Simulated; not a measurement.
# KI: Seebeck coefficient against doping

KI (space group Fm3̄m, No. 225), a = 7.066 Å. The bands were computed in Quantum ESPRESSO with PBE and spin–orbit coupling on 12 × 12 × 12 k-points. The curves assume rigid bands and one relaxation time τ for all carriers.

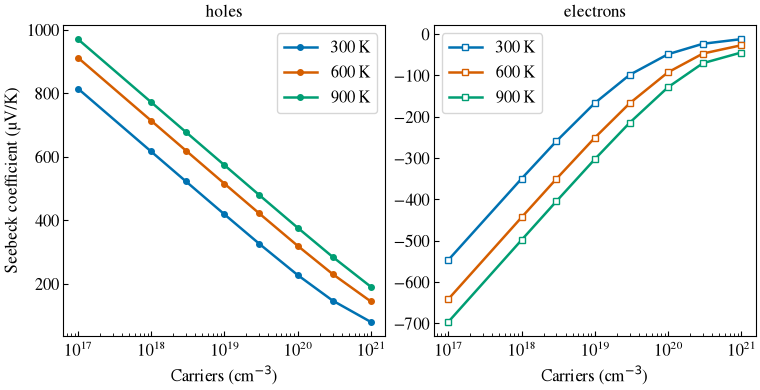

With 10²⁰ carriers per cm³ at 300 K, holes give 228 µV/K and electrons −49 µV/K. The density-of-states masses at 300 K, all valleys counted, are 2.6 m_e for holes and 0.33 m_e for electrons; the heavier side has the larger |S|. Between 10¹⁸ and 10¹⁹ cm⁻³ |S| of holes falls by 198 µV/K, close to (k_B/e) ln 10 = 198 µV/K, the step per tenfold doping when carriers are few enough for Boltzmann statistics. From 10²⁰ to 10²¹ cm⁻³ |S| of holes falls by only 148 µV/K; at the heavier doping the Fermi level lies 0.12 eV inside the band. At every doping shown |S| is larger at 900 K than at 300 K.

Measured cost of this study's runs, whether or not they are used above (Quantum ESPRESSO's pw.x, KI, 2 atoms, cutoff 72 Ry), all on 8 MPI ranks of Intel Xeon 6975P-C (Granite Rapids), shared host:

| run | level | k-mesh | dense mesh | runs | wall time |
| --- | --- | --- | --- | --- | --- |
| SCF | PBE | 6×6×6 | – | 1 | 4.2 s |
| states at fixed density | PBE | 14×14×14 | 14×14×14 | 1 | 17 s |
| bands at fixed density | PBE | – | – | 7 | 2 to 26 s each |
| SCF | PBE | 4×4×4 | – | 6 | 2.9 to 4.7 s each |
| SCF | PBE, spin-orbit | 6×6×6 | – | 1 | 9.8 s |
| states at fixed density | PBE, spin-orbit | 12×12×12 | 12×12×12 | 1 | 47 s |
| bands at fixed density | PBE, spin-orbit | – | – | 1 | 89 s |

Each time is that of one step. Some steps read the files of earlier runs, which need not all be listed here.

[This study's Quantum ESPRESSO runs used version 7.5.]
